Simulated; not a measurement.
Run report: CH₆Si, geometry relaxation

- system: CH₆Si
- method: RKS PBE0-D4/def2-TZVP

Figures and captions count atoms from 1; the log counts them from 0 in places.

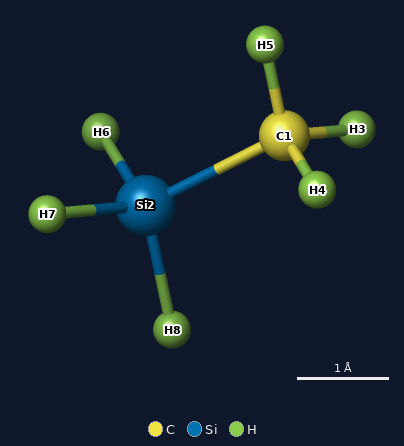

*The input geometry (ball-and-stick view, seen at a tilt; atoms are numbered from 1 in the order of the input).*

Bond lengths as drawn: C–H 1.09 Å, C–Si 1.87 Å and H–Si 1.49 Å.

## The input
```yaml
crystal:
  periodic: [false, false, false]
  atoms:
    - {symbol: C, position_ang: [0.792826, -0.114618, 1.550597]}
    - {symbol: Si, position_ang: [-1.048481, 0.173306, 1.394123]}
    - {symbol: H, position_ang: [1.254489, -0.207822, 0.565502]}
    - {symbol: H, position_ang: [0.995373, -1.030524, 2.110102]}
    - {symbol: H, position_ang: [1.271415, 0.715797, 2.074319]}
    - {symbol: H, position_ang: [-1.326211, 1.423108, 0.635679]}
    - {symbol: H, position_ang: [-1.676747, 0.296928, 2.737764]}
    - {symbol: H, position_ang: [-1.701415, -0.958010, 0.680958]}
basis:
  gaussian: {orbitals: def2-TZVP}
hamiltonian: {xc: pbe0, dispersion: d4}
relax: {f_tol: 0.005, max_steps: 200}
```

Machine: 4 threads of Intel Xeon @ 2.90GHz, 15 GiB of memory available, shared host.

Run as:
```bash
dft run in.yaml --threads 4 --pin off --events-out ev --progress --plain --max-ram 9574MiB
```

## Log
```
Functional definition: PBE0
  name "PBE0"
  cite "Adamo & Barone, J. Chem. Phys. 110, 6158 (1999) doi:10.1063/1.478522"
  cite "Perdew, Burke & Ernzerhof, Phys. Rev. Lett. 77, 3865 (1996) doi:10.1103/PhysRevLett.77.3865"
  parent pbe
  parameter a = 0.25
  parameter kappa = 0.804
  parameter beta = 0.06672455060314922
  exchange = (1 - a)*pbe_x(kappa = kappa, mu = beta*pi^2/3) + a*exact_x
  correlation = pbe_c(beta = beta)
712 factors; their error is unknown
mean field evaluation 1: about -9003.5097 eV, gradient 4.6e1 eV
mean field evaluation 2: about -9001.7200 eV, gradient 5.0e1 eV
mean field evaluation 4: about -9008.3030 eV, gradient 5.5e-1 eV
mean field evaluation 8: about -9008.3311 eV, gradient 1.3e-2 eV
mean field -9008.33109274 eV, -331.0500615920 hartree, gradient 3.8e-5 eV, S^2 0.000000; 0 other end points of the search recorded, 0 dependent functions left out
the calculation of the forces begins
reference -9008.33112140 eV, -331.0500626453 hartree; 13, 13 occupied and 91, 91 virtual orbitals, 712 factors
relax step   1: F+E_penalty+E_count = -9008.41539695 eV  Δ(F+E_penalty+E_count) = +0.000e0 eV  max|allowed force component| = 2.362e-2 eV/Å  Δτ_max = 0.0000 Å  (22 SCF iters, accepted)
these checks for a lower state are left out or cut short: starts, cluster_reference, orbital_swaps, neighbouring_geometries, increment
712 factors; their error is unknown
mean field evaluation 16: about -9008.3311 eV, gradient 1.4e-5 eV
mean field -9008.33112436 eV, -331.0500627541 hartree, gradient 9.8e-6 eV, S^2 0.000000; 0 other end points of the search recorded, 0 dependent functions left out
the calculation of the forces begins
reference -9008.33115303 eV, -331.0500638077 hartree; 13, 13 occupied and 91, 91 virtual orbitals, 712 factors
relax step   2: F+E_penalty+E_count = -9008.41543021 eV  Δ(F+E_penalty+E_count) = -3.325e-5 eV  max|allowed force component| = 6.805e-3 eV/Å  Δτ_max = 0.0017 Å  (19 SCF iters, accepted)
these checks for a lower state are left out or cut short: starts, cluster_reference, orbital_swaps, neighbouring_geometries, increment
712 factors; their error is unknown
mean field -9008.33112975 eV, -331.0500629523 hartree, gradient 7.6e-5 eV, S^2 0.000000; 0 other end points of the search recorded, 0 dependent functions left out
the calculation of the forces begins
reference -9008.33115843 eV, -331.0500640060 hartree; 13, 13 occupied and 91, 91 virtual orbitals, 712 factors
relax step   3: F+E_penalty+E_count = -9008.41543317 eV  Δ(F+E_penalty+E_count) = -2.961e-6 eV  max|allowed force component| = 2.456e-3 eV/Å  Δτ_max = 0.0004 Å  (17 SCF iters, accepted)
712 factors; their error is unknown
mean field evaluation 32: about -9008.3311 eV, gradient 4.3e-2 eV
```

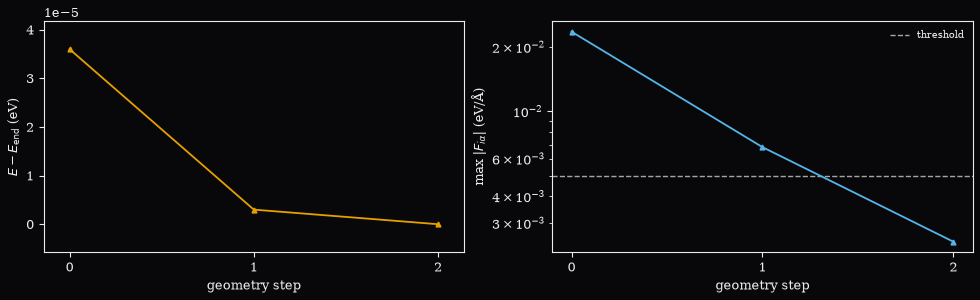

*Progress of the relaxation, step by step (the first geometry is step 0 here and step 1 in the log).*

The atoms keep their places after the best rigid fit (all moves are under 0.005 Å). The energy falls by next to nothing (0.0 eV) in 2 geometry steps. Largest force component: 0.024 eV/Å at the start, 0.0025 eV/Å at the end.

```
mean field -9008.33112975 eV, -331.0500629523 hartree, gradient 7.6e-5 eV, S^2 0.000000; 1 other end points of the search recorded, 0 dependent functions left out
the calculation of the forces begins
reference -9008.33115843 eV, -331.0500640060 hartree; 13, 13 occupied and 91, 91 virtual orbitals, 712 factors
Total energy: -9008.41546184 eV, -331.0531620993 hartree
Atom 0 at     0.792189    -0.114515     1.550504 Å, force    -0.000846    -0.000053     0.002456 eV/Å
Atom 1 at    -1.049672     0.173121     1.395204 Å, force    -0.000854     0.000154    -0.000393 eV/Å
Atom 2 at     1.254887    -0.207447     0.565575 Å, force     0.000578     0.000028    -0.001188 eV/Å
Atom 3 at     0.995658    -1.030734     2.109136 Å, force     0.000623    -0.000345    -0.000476 eV/Å
Atom 4 at     1.271475     0.715669     2.073947 Å, force     0.000536     0.000161    -0.000264 eV/Å
Atom 5 at    -1.324993     1.422723     0.635467 Å, force    -0.000033    -0.000081     0.000037 eV/Å
Atom 6 at    -1.677730     0.297732     2.738553 Å, force     0.000030    -0.000022    -0.000528 eV/Å
Atom 7 at    -1.700565    -0.958383     0.680658 Å, force    -0.000035     0.000159     0.000357 eV/Å
Dipole moment:     0.170595    -0.026647     0.014413 e Å
```

## Trajectory as extended XYZ (Å, eV, eV/Å), 3 frames, from step=1 to step=3
```
8
Properties=species:S:1:pos:R:3:forces:R:3 step=1 energy=-9008.41540
C     0.7928   -0.1146    1.5506   -0.0075   0.0025   0.0059
Si   -1.0485    0.1733    1.3941   -0.0236  -0.0025   0.0160
H     1.2545   -0.2078    0.5655    0.0127  -0.0017  -0.0044
H     0.9954   -1.0305    2.1101    0.0016  -0.0006  -0.0046
H     1.2714    0.7158    2.0743    0.0030   0.0000  -0.0043
H    -1.3262    1.4231    0.6357    0.0057   0.0001  -0.0026
H    -1.6767    0.2969    2.7378    0.0024   0.0017  -0.0028
H    -1.7014   -0.9580    0.6810    0.0058   0.0005  -0.0032
8
Properties=species:S:1:pos:R:3:forces:R:3 step=2 energy=-9008.41543
C     0.7922   -0.1145    1.5503   -0.0020  -0.0002   0.0068
Si   -1.0496    0.1731    1.3954   -0.0036   0.0009  -0.0023
H     1.2549   -0.2076    0.5655    0.0015  -0.0001  -0.0024
H     0.9953   -1.0306    2.1093    0.0025  -0.0011  -0.0009
H     1.2712    0.7158    2.0738    0.0019   0.0002  -0.0007
H    -1.3248    1.4226    0.6355   -0.0008   0.0006   0.0004
H    -1.6777    0.2977    2.7388    0.0010  -0.0006  -0.0025
H    -1.7003   -0.9583    0.6804   -0.0005   0.0003   0.0016
8
Properties=species:S:1:pos:R:3:forces:R:3 step=3 energy=-9008.41543
C     0.7922   -0.1145    1.5505   -0.0008  -0.0001   0.0025
Si   -1.0497    0.1731    1.3952   -0.0009   0.0002  -0.0004
H     1.2549   -0.2074    0.5656    0.0006   0.0000  -0.0012
H     0.9957   -1.0307    2.1091    0.0006  -0.0003  -0.0005
H     1.2715    0.7157    2.0739    0.0005   0.0002  -0.0003
H    -1.3250    1.4227    0.6355    0.0000  -0.0001   0.0000
H    -1.6777    0.2977    2.7386    0.0000   0.0000  -0.0005
H    -1.7006   -0.9584    0.6807    0.0000   0.0002   0.0004
```

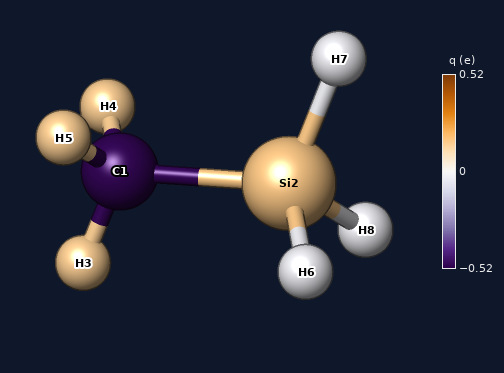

*Mulliken charges, as the colour of each atom (ball-and-stick view, seen at a tilt; atoms are numbered from 1 in the order of the input; Mulliken charges depend strongly on the basis).*

By element: C −0.50, Si +0.16 and H −0.03 to +0.14 e.

## Summary

| quantity | value |
| --- | --- |
| outcome | converged |
| total energy | −9008.4155 eV |
| mean-field energy | −9008.3312 eV |
| dispersion energy | −0.0843 eV |
| SCF solution under orbital rotations | stable |
| largest force (length of the vector) at the end | 0.003 eV/Å |
| dipole moment | 0.83 D |
| wall time | 3.2 s (CPU time 11 s) |
| peak memory | 0.53 GiB |
